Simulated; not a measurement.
# Meshes and cutoff for the phonons of KCl (Sylvite, Fm-3m)

Wanted: convergence of the phonons of KCl (Sylvite, Fm-3m) against cost.

Method: DFT PBE, scalar-relativistic, plane waves, PAW.

**1. Set-up**

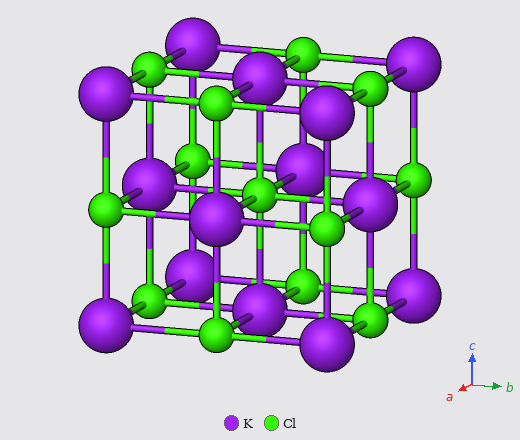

The cell as given, slightly off an axis (potassium purple, chlorine green). This picture shows the conventional cell, with its axes. Some periodic images of atoms are drawn too.

**2. Relaxing to small forces for the phonons**

Phonons need a cell at rest on their own settings, so the relaxation is repeated with tight tolerances on forces and stress, using the mesh and the filling of the phonon run that follows.

The input, input.yaml:

```yaml
crystal:
  lattice:
    - [0.0, 3.1891817252, 3.1891817252]
    - [3.1891817252, 0.0, 3.1891817252]
    - [3.1891817252, 3.1891817252, 0.0]
  atoms:
    - { symbol: K, position: [0.0, 0.0, 0.0] }
    - { symbol: Cl, position: [0.5, 0.5, 0.5] }
kpoints:
  mp_grid: { grid: [8, 8, 8] }
hamiltonian:
  xc: pbe
scf:
  occupations: { method: fixed }
output:
  forces: true
  stress: true
  eigenvalues: true
relax:
  adjacent_minimum: "off"
  f_tol: 0.001
  max_steps: 60
  cell: { stress_tol: 0.01 }
```

Run with:

```
dft run input.yaml --threads 4 --pin off --max-ram 7168MiB --backend cpu --events-out ev --progress --plain --runs-dir out
```

Numbers of over 12 decimals in the logs are rounded to 6 here.

Output:

```text
Engine: dft, aarch64-unknown-linux-gnu
Pseudopotentials: kind: paw
Pseudopotential: K, paw, valence charge 9, recommended cutoff 420 eV (normal), K.paw
Pseudopotential: Cl, paw, valence charge 7, recommended cutoff 420 eV (normal), Cl.paw
Functional definition: PBE
  parameter kappa = 0.804
  parameter beta = 0.066725
  exchange = pbe_x(kappa = kappa, mu = beta*pi^2/3)
[...]
--- Relaxed structure (3 steps of the walk, 3 accepted, 1 SCFs on fresh bases) ---
  F+E_penalty+E_count = -2621.22610909 eV   max|allowed force component| = 6.952e-30 eV/Å   (the final SCF, on the basis selected at the relaxed cell)
  cell:  # Å, volume = 64.9730 Å³
    - [0, 3.190811, 3.190811]
    - [3.190811, 0, 3.190811]
    - [3.190811, 3.190811, 0]
  atoms:
    - { symbol: K, position: [0, 0, 0] }
    - { symbol: Cl, position: [0.5, 0.5, 0.5] }
[key lines of the parts left out:]
SCF converged after 6 iterations
Free energy (F): -2621.226109 eV
Fermi energy:    0.581132 eV
P = ⅓ Tr σ = 0.0001 GPa (0.001 kbar)
```

Elapsed: 1.8 s, on 4 threads of Arm Neoverse V1, shared host; peak memory 0.33 GiB.

Little changed from the start: no atom moved by 0.005 Å and no cell edge by 0.1 %.

Numbers from this step:

* pressure: 5.97e-5 GPa
* gap on the k-mesh: 5.047 eV
* volume per atom: 32.49 Å³
* direct gap on mesh: 5.047 eV

The forces vanish by symmetry and the pressure is 0.000 GPa, within the tolerances set. The cell now holds 32.49 Å³/atom.

**3. Response at finite wavevector**

Stability and thermal properties need the whole zone. Linear response on a 4×4×4 q mesh gives force constants as far as a supercell of that size would, and the tensors from the zone-centre run are typed in so that the long-range dipole term is interpolated apart.

The input, input.yaml:

```yaml
crystal:
  lattice:
    - [0.0, 3.1908106043, 3.1908106043]
    - [3.1908106043, 0.0, 3.1908106043]
    - [3.1908106043, 3.1908106043, 0.0]
  atoms:
    - { symbol: K, position: [0.0, 0.0, 0.0] }
    - { symbol: Cl, position: [0.5, 0.5, 0.5] }
kpoints:
  mp_grid: { grid: [8, 8, 8] }
hamiltonian:
  xc: pbe
scf:
  occupations: { method: fixed }
output:
  eigenvalues: true
phonons:
  method: dfpt
  qmesh: [4, 4, 4]
  temperatures: { t_max: 1000, t_step: 50 }
  qpath:
    path:
      - [[0.0, 0.0, 0.0], [0.5, 0.0, 0.5], [0.625, 0.25, 0.625]]
      - [[0.375, 0.375, 0.75], [0.0, 0.0, 0.0], [0.5, 0.5, 0.5], [0.5, 0.25, 0.75], [0.5, 0.0, 0.5]]
    npoints: 10
  non_analytic_term:
    high_frequency_dielectric_tensor: [[2.2815, 0.0, 0.0], [0.0, 2.2815, 0.0], [0.0, 0.0, 2.2815]]
    born_effective_charges:
      - { species: K, tensor: [[1.1296, 0.0, 0.0], [0.0, 1.1296, 0.0], [0.0, 0.0, 1.1296]] }
      - { species: Cl, tensor: [[-1.1296, 0.0, 0.0], [0.0, -1.1296, 0.0], [0.0, 0.0, -1.1296]] }
    source: "zone-centre run at this cell"
```

Output:

```text
[...]
Crystal: 2 atoms, lattice volume = 64.973 Å³
Basis set: ecut = 420 eV, 1243 PW (Γ), exchange–correlation on 64×64×64 points (8 copies of the dense FFT grid, shifted against one another)
Bands: 12, of which v1, the nominal top of the filled ones, is band 8 counted from 1 (7 counted from 0)
Symmetry: 48 space group operations
k-points: 29 of 512
[...]
SCF iter   1: F=—  HF=-2621.226245 eV  |F-HF|=—  |Δ(HF+E_count)|=         —  Δρ=2.40e-4  dr2=3.24e-5  ethr=1.77e-3  ⟨swp⟩=4.8  Hψ=1885  notcnv=0  defer=48
[...]
SCF iter   7: F=-2621.226109 eV  HF=-2621.226109 eV  |F-HF|=4.55e-13  |Δ(HF+E_count)|=  2.83e-10  Δρ=3.73e-8  dr2=9.77e-13  ethr=1.00e-12  ⟨swp⟩=6.3  Hψ=2381  notcnv=0
SCF 1 converged in 7 iterations: F = -2621.226109 eV  dr2 = 9.77e-13
[...]
NSCF: frozen V_eff on 29 k-points
[...]
DFPT response loops at q = (0, 0, 0) (fractional): preconditioner auto → none (the input reference at scf.mixing.eps_inf says where Resta's filter doesn't serve); β = 0.50; Broyden in place of MSR1
[...]
SCF converged after 7 iterations
Free energy (F): -2621.226109 eV
[...]
Internal energy: -2621.226109 eV  (E = F + TS)
E sigma→0 (E₀):  -2621.226109 eV
Fermi energy:    0.581134 eV
[...]
--- Band table (eV; the first three rows and the last of 29) ---
  k-point 0: bands = [... 4 lower, -10.1753, 0.5811, 0.5811, 0.5811, 5.6282, 8.9180, 8.9180, 8.9180]
  k-point 1: bands = [... 4 lower, -10.1402, 0.4046, 0.5357, 0.5357, 5.9876, 8.7988, 9.1040, 9.1040]
  k-point 2: bands = [... 4 lower, -10.0605, 0.0349, 0.4297, 0.4297, 6.8471, 8.6835, 9.6315, 9.6315]
  k-point 28: bands = [... 4 lower, -10.0944, 0.1315, 0.1315, 0.1326, 8.5443, 8.5443, 9.8280, 10.2459]
--- Phonons (Γ-DFPT): 2 representative perturbations + reference (Σ response iterations 6) ---
  ASR residual: 5.198e-5 → 0.000e0 eV/Å²; symmetrization residual: 3.511e-6 eV/Å²
  ASR residual per site (eV/Å²): 1.03e-5 5.20e-5
  Γ frequencies (cm⁻¹): 0.00 0.00 0.00 125.39 125.39 125.39
--- Phonons (arbitrary-q DFPT): 8 irreducible q on the 4×4×4 mesh ---
  q = [0.0000, 0.0000, 0.0000] (star 1, of the zone-centre solve; hermiticity 6.53e-6, symmetrization 4.43e-13): -0.00 0.00 0.00 125.39 125.39 125.39
  q = [0.0000, 0.0000, 0.2500] (star 8, 2 solved perturbations on 288 of 512 k-point pairs; hermiticity 2.56e-6, symmetrization 1.03e-12): 54.38 54.38 79.74 118.73 118.73 183.83
[...]
q = [0.0000, 0.2500, 0.2500] (star 6, 4 solved perturbations in 528 linear systems a pass and spin channel, the states on 164 of 512 k-point pairs; hermiticity 9.17e-7, symmetrization 1.79e-13): 42.96 42.96 99.21 127.56 127.56 158.80
[...]
sum rule: each row above includes the acoustic sum rule's correction from the zone centre's row sums; it moved no ω² by more than (0.63 cm⁻¹)²
  mesh force constants: q→R imaginary residual 4.07e-18; ASR residual 5.198e-5 → 0.000e0 eV/Å²; symmetrization residual 2.442e-15 eV/Å²
  interpolated dispersion: 63 rows × 6 modes
  density of states and harmonic sums: on the 20×20×20 q-mesh, interpolated from the force constants of a 4×4×4 supercell (with the dipole–dipole term of supplied tensors)
  largest difference from the sums on the solved wave vectors: F 1.36e-2 eV, S 1.76e-5 and C_V 4.00e-6 eV/K
  zero-point energy: 0.039790 eV/cell   skipped modes (ω ≤ 0): 3   left out of the sums: 6.25e-5 of the cell's modes: C_V's classical limit lies that fraction below 3 k_B per atom; for a crystal, a wire or a layer, F and S can be off by more, and a phonons.interpolated_qmesh denser along its periods is the remedy for the sampling
```

Wall time 74 s (4 threads); peak memory 1.1 GiB; 4.8 min of CPU time.

Reading the cycles: dr2 is the Hartree energy of the density residual (eV), the measure of convergence; HF is the Harris–Foulkes estimate of the energy, which meets the free energy F at convergence.

This step gave:

```
sum-rule residual before enforcement                    : 5.20e-5 eV/Å²
lowest frequency on the path                            : 0 cm⁻¹
point group                                             : m-3m
highest frequency on the path or at a solved wavevector : 196.2 cm⁻¹
mean frequency                                          : 107 cm⁻¹
Debye temperature (second moment)                       : 207 K
logarithmic mean frequency                              : 101.5 cm⁻¹
highest optical mode at the zone centre (no LO-TO term) : 125.4 cm⁻¹
lowest optical zone-centre mode                         : 125.4 cm⁻¹
lowest mode on the q mesh (acoustic modes at Γ apart)   : 42.96 cm⁻¹
zero-point energy per atom                              : 19.9 meV
heat capacity at 300 K                                  : 24.36 J/(mol atoms K)
vibrational entropy at 300 K                            : 43.19 J/(mol atoms K)
```

Frequencies (cm⁻¹) solved at each irreducible wavevector; negative means imaginary. Frequencies by wavevector, by row:

| q in reciprocal lattice units | star | mode 1 | mode 2 | mode 3 | mode 4 | mode 5 | mode 6 |
| --- | --- | --- | --- | --- | --- | --- | --- |
| 0 0 0 | 1 | 0 | 0 | 0 | 125.4 | 125.4 | 125.4 |
| 0 0 0.25 | 8 | 54.4 | 54.4 | 79.7 | 118.7 | 118.7 | 183.8 |
| 0 0 -0.5 | 4 | 91.6 | 91.6 | 99.9 | 99.9 | 143.2 | 146.3 |
| 0 0.25 0.25 | 6 | 43 | 43 | 99.2 | 127.6 | 127.6 | 158.8 |
| 0 0.25 -0.5 | 24 | 70.5 | 90.3 | 104.7 | 120 | 128.1 | 141.5 |
| 0 0.25 -0.25 | 12 | 69.8 | 90.2 | 100.8 | 114.5 | 130.2 | 150.8 |
| 0 -0.5 -0.5 | 3 | 59.6 | 59.6 | 107 | 129.6 | 129.6 | 136 |
| 0.25 -0.5 -0.25 | 6 | 87.6 | 87.6 | 105.7 | 112.8 | 132.8 | 132.8 |

Interpolated from a 4×4×4 q mesh, with the LO-TO term (at Γ the limit along the path; where Γ stands inside the path, tables give the limit on arrival). Phonon branches along the path, in cm⁻¹:

| point | branch 1 | branch 2 | branch 3 | branch 4 | branch 5 | branch 6 |
| --- | --- | --- | --- | --- | --- | --- |
| Γ | 0 | 0 | 0 | 125 | 125 | 196 |
| X | 60 | 60 | 107 | 130 | 130 | 136 |
| U | 73 | 97 | 98 | 120 | 132 | 134 |
| jump to K | 73 | 97 | 98 | 120 | 132 | 134 |
| Γ | 0 | 0 | 0 | 125 | 125 | 196 |
| L | 92 | 92 | 100 | 100 | 143 | 146 |
| W | 88 | 88 | 106 | 113 | 133 | 133 |
| X | 60 | 60 | 107 | 130 | 130 | 136 |

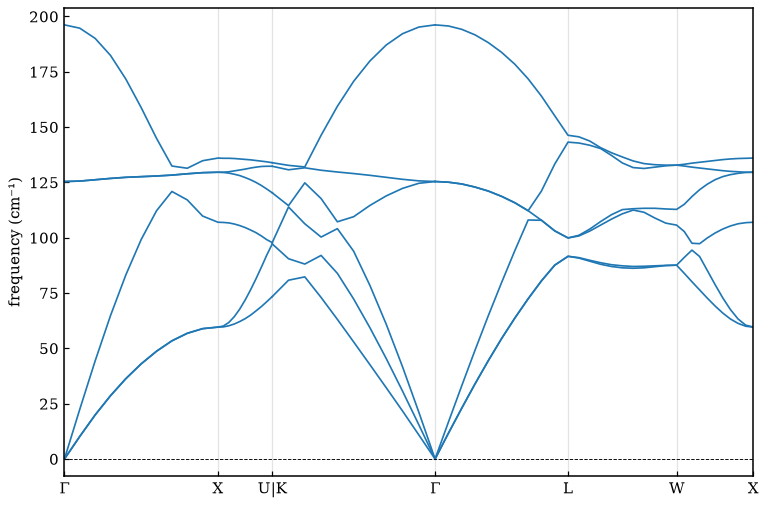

Phonon branches along the path.

Symmetry leaves 8 wavevectors to solve. The lowest mode among them, the acoustic zeros apart, lies at q = (0, 0.25, 0.25) and is real, 43.0 cm⁻¹.

**4. Another q mesh, q mesh 2×2×2**

The q mesh is changed to 2×2×2, to see how far the force constants must reach.

Edit input.yaml of step 3 so:

```diff
@@ -18,3 +18,3 @@
   method: dfpt
-  qmesh: [4, 4, 4]
+  qmesh: [2, 2, 2]
   temperatures: { t_max: 1000, t_step: 50 }
```

Output:

```text
[...]
Crystal: 2 atoms, lattice volume = 64.973 Å³
Basis set: ecut = 420 eV, 1243 PW (Γ), exchange–correlation on 64×64×64 points (8 copies of the dense FFT grid, shifted against one another)
Bands: 12, of which v1, the nominal top of the filled ones, is band 8 counted from 1 (7 counted from 0)
Symmetry: 48 space group operations
k-points: 29 of 512
[...]
SCF iter   1: F=—  HF=-2621.226245 eV  |F-HF|=—  |Δ(HF+E_count)|=         —  Δρ=2.40e-4  dr2=3.24e-5  ethr=1.77e-3  ⟨swp⟩=4.8  Hψ=1885  notcnv=0  defer=48
[...]
SCF iter   7: F=-2621.226109 eV  HF=-2621.226109 eV  |F-HF|=4.55e-13  |Δ(HF+E_count)|=  2.83e-10  Δρ=3.73e-8  dr2=9.77e-13  ethr=1.00e-12  ⟨swp⟩=6.3  Hψ=2381  notcnv=0
SCF 1 converged in 7 iterations: F = -2621.226109 eV  dr2 = 9.77e-13
[...]
SCF converged after 7 iterations
Free energy (F): -2621.226109 eV
[...]
Internal energy: -2621.226109 eV  (E = F + TS)
E sigma→0 (E₀):  -2621.226109 eV
Fermi energy:    0.581134 eV
[...]
--- Band table (eV; the first three rows and the last of 29) ---
  k-point 0: bands = [... 4 lower, -10.1753, 0.5811, 0.5811, 0.5811, 5.6282, 8.9180, 8.9180, 8.9180]
  k-point 1: bands = [... 4 lower, -10.1402, 0.4046, 0.5357, 0.5357, 5.9876, 8.7988, 9.1040, 9.1040]
  k-point 2: bands = [... 4 lower, -10.0605, 0.0349, 0.4297, 0.4297, 6.8471, 8.6835, 9.6315, 9.6315]
  k-point 28: bands = [... 4 lower, -10.0944, 0.1315, 0.1315, 0.1326, 8.5443, 8.5443, 9.8280, 10.2459]
[...]
ASR residual: 5.198e-5 → 0.000e0 eV/Å²; symmetrization residual: 3.511e-6 eV/Å²
  ASR residual per site (eV/Å²): 1.03e-5 5.20e-5
  Γ frequencies (cm⁻¹): 0.00 0.00 0.00 125.39 125.39 125.39
--- Phonons (arbitrary-q DFPT): 3 irreducible q on the 2×2×2 mesh ---
[...]
interpolated dispersion: 63 rows × 6 modes
[...]
```

Elapsed: 13 s, on 4 threads; peak memory 0.61 GiB; 50 s of CPU time.

This step gave:

| Property | Result |
| --- | --- |
| logarithmic mean frequency | 101.7 cm⁻¹ |
| lowest mode on the q mesh (acoustic modes at Γ apart) | 59.56 cm⁻¹ |
| zero-point energy per atom | 19.89 meV |
| vibrational entropy at 300 K | 43.15 J/(mol atoms K) |

Frequencies (cm⁻¹) solved at each irreducible wavevector; negative means imaginary. Frequencies by wavevector, by row:

| q in reciprocal lattice units | star | mode 1 | mode 2 | mode 3 | mode 4 | mode 5 | mode 6 |
| --- | --- | --- | --- | --- | --- | --- | --- |
| 0 0 0 | 1 | 0 | 0 | 0 | 125.4 | 125.4 | 125.4 |
| 0 0 -0.5 | 4 | 91.6 | 91.6 | 99.9 | 99.9 | 143.2 | 146.3 |
| 0 -0.5 -0.5 | 3 | 59.6 | 59.6 | 107 | 129.6 | 129.6 | 136 |

Interpolated from a 2×2×2 q mesh, with the LO-TO term (at Γ the limit along the path; where Γ stands inside the path, tables give the limit on arrival). Phonon branches along the path, in cm⁻¹:

| point | branch 1 | branch 2 | branch 3 | branch 4 | branch 5 | branch 6 |
| --- | --- | --- | --- | --- | --- | --- |
| Γ | 0 | 0 | 0 | 125 | 125 | 196 |
| X | 60 | 60 | 107 | 130 | 130 | 136 |
| U | 70 | 96 | 97 | 121 | 130 | 136 |
| jump to K | 70 | 96 | 97 | 121 | 130 | 136 |
| Γ | 0 | 0 | 0 | 125 | 125 | 196 |
| L | 92 | 92 | 100 | 100 | 143 | 146 |
| W | 86 | 86 | 103 | 108 | 134 | 134 |
| X | 60 | 60 | 107 | 130 | 130 | 136 |

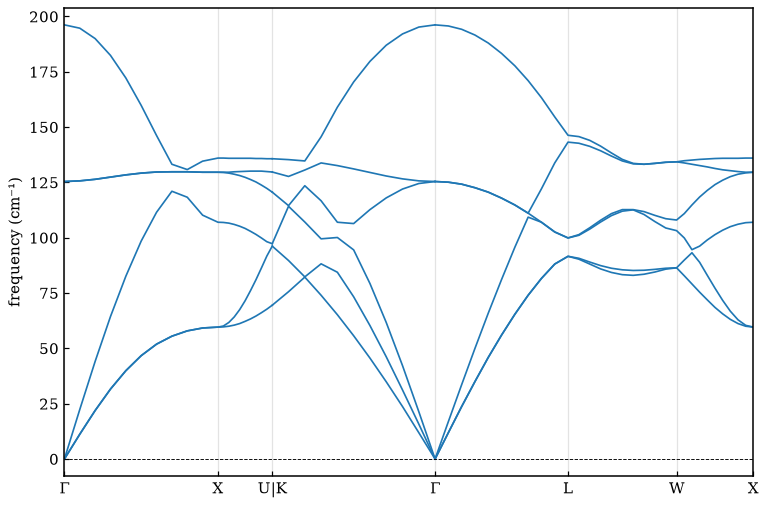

Phonon branches along the path.

The mean frequency is 107.0 cm⁻¹, +0.0 cm⁻¹ against the base run.

The highest branch reaches 196 cm⁻¹ on this path, at Γ. No branch goes imaginary on this path.

**5. Another q mesh, k-mesh 9×9×9, q mesh 3×3×3**

The q mesh is changed to 3×3×3, to see how far the force constants must reach; the k mesh is 9×9×9, against 8×8×8 in the base run, so that the q mesh divides it.

Edit input.yaml of step 4 so:

```diff
@@ -9,3 +9,3 @@
 kpoints:
-  mp_grid: { grid: [8, 8, 8] }
+  mp_grid: { grid: [9, 9, 9] }
 hamiltonian:
@@ -18,3 +18,3 @@
   method: dfpt
-  qmesh: [2, 2, 2]
+  qmesh: [3, 3, 3]
   temperatures: { t_max: 1000, t_step: 50 }
```

Output:

```text
[...]
Crystal: 2 atoms, lattice volume = 64.973 Å³
Basis set: ecut = 420 eV, 1243 PW (Γ), exchange–correlation on 64×64×64 points (8 copies of the dense FFT grid, shifted against one another)
Bands: 12, of which v1, the nominal top of the filled ones, is band 8 counted from 1 (7 counted from 0)
Symmetry: 48 space group operations
k-points: 35 of 729
[...]
k-point 34: bands = [... 4 lower, -10.0932, 0.0249, 0.1747, 0.1934, 8.3055, 8.7621, 9.8130, 10.3916]
[...]
ASR residual: 1.099e-4 → 0.000e0 eV/Å²; symmetrization residual: 3.793e-6 eV/Å²
  ASR residual per site (eV/Å²): 6.02e-6 1.10e-4
  Γ frequencies (cm⁻¹): 0.00 0.00 0.00 125.39 125.39 125.39
--- Phonons (arbitrary-q DFPT): 4 irreducible q on the 3×3×3 mesh ---
[...]
interpolated dispersion: 63 rows × 6 modes
[...]
[key lines of the parts left out:]
SCF converged after 6 iterations
Free energy (F): -2621.226109 eV
Fermi energy:    0.581133 eV
```

It took 46 s on 4 threads; peak memory 0.94 GiB; 3 min of CPU time.

The mean frequency is 106.9 cm⁻¹, -0.1 cm⁻¹ against the base run, whose k mesh differs too.

**6. Another q mesh, k-mesh 12×12×12, q mesh 6×6×6**

The q mesh is changed to 6×6×6, to see how far the force constants must reach; the k mesh is 12×12×12, against 8×8×8 in the base run, so that the q mesh divides it.

Edit input.yaml of step 5 so:

```diff
@@ -9,3 +9,3 @@
 kpoints:
-  mp_grid: { grid: [9, 9, 9] }
+  mp_grid: { grid: [12, 12, 12] }
 hamiltonian:
@@ -18,3 +18,3 @@
   method: dfpt
-  qmesh: [3, 3, 3]
+  qmesh: [6, 6, 6]
   temperatures: { t_max: 1000, t_step: 50 }
```

Output:

```text
[...]
Crystal: 2 atoms, lattice volume = 64.973 Å³
Basis set: ecut = 420 eV, 1243 PW (Γ), exchange–correlation on 64×64×64 points (8 copies of the dense FFT grid, shifted against one another)
Bands: 12, of which v1, the nominal top of the filled ones, is band 8 counted from 1 (7 counted from 0)
Symmetry: 48 space group operations
k-points: 72 of 1728
[...]
k-point 71: bands = [... 4 lower, -10.0944, 0.1314, 0.1314, 0.1326, 8.5443, 8.5443, 9.8280, 10.2459]
[...]
ASR residual: 6.543e-5 → 0.000e0 eV/Å²; symmetrization residual: 4.666e-6 eV/Å²
  ASR residual per site (eV/Å²): 5.06e-6 6.54e-5
  Γ frequencies (cm⁻¹): 0.00 0.00 0.00 125.39 125.39 125.39
--- Phonons (arbitrary-q DFPT): 16 irreducible q on the 6×6×6 mesh ---
[...]
interpolated dispersion: 63 rows × 6 modes
[...]
[key lines of the parts left out:]
SCF converged after 7 iterations
Free energy (F): -2621.226109 eV
Fermi energy:    0.581131 eV
```

The job ended after 12 min (4 threads; peak memory 2.8 GiB).

The mean frequency is 107.0 cm⁻¹, +0.0 cm⁻¹ against the base run, whose k mesh differs too.

(Part 1 of 3 ends here.)

[Logs are printed without paths, hosts, clocks, repeated set-up lines and the standing remarks that a program may print on its own settings, such as how far it seeks lower states.]

[Hosts, paths, dates, database ids (printed as entryN), source tags and the programs' standing remarks are cut or masked in the printed files.]
